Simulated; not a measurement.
# ZnCl₂: absorption of a single sheet

A sheet of ZnCl₂, a = 3.731 Å in the plane. Its cell was built from a single layer of CdCl₂, with all Cd replaced by Zn. The run used PBE and spin–orbit coupling, from independent transitions between the bands, on a mesh of 14 × 14 × 1 k-points, with Gaussian lines of 0.25 eV full width. The curve is for a free sheet in a vacuum, with light falling on it at a right angle.

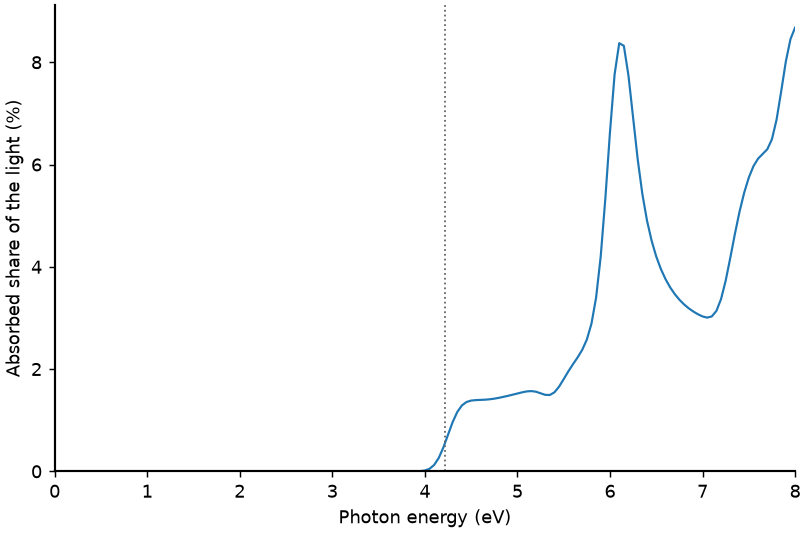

The dotted line marks the smallest vertical gap on the mesh, 4.22 eV. In the range drawn absorption is largest at the end of the plot, with 8.7 %. The first maximum lies at 6.1 eV with 8.4 %. At 5 eV it absorbs 1.5 %.

The attraction between electron and hole, which binds excitons especially strongly in sheets, is left out. Local fields are left out too. PBE as a rule gives too small a gap, which the missing attraction, strong in sheets, offsets in part. Whether the sheet is stable in this form isn't tested.

Values given without a source come from calculations.

Run time: 1.7 min on 4 threads of Intel Xeon 6975P-C (Granite Rapids), shared host (SCF and optical response, PBE, spin-orbit, ZnCl2, 3 atoms, k-mesh 7×7×1, cutoff 420 eV, dense mesh 14×14×1).
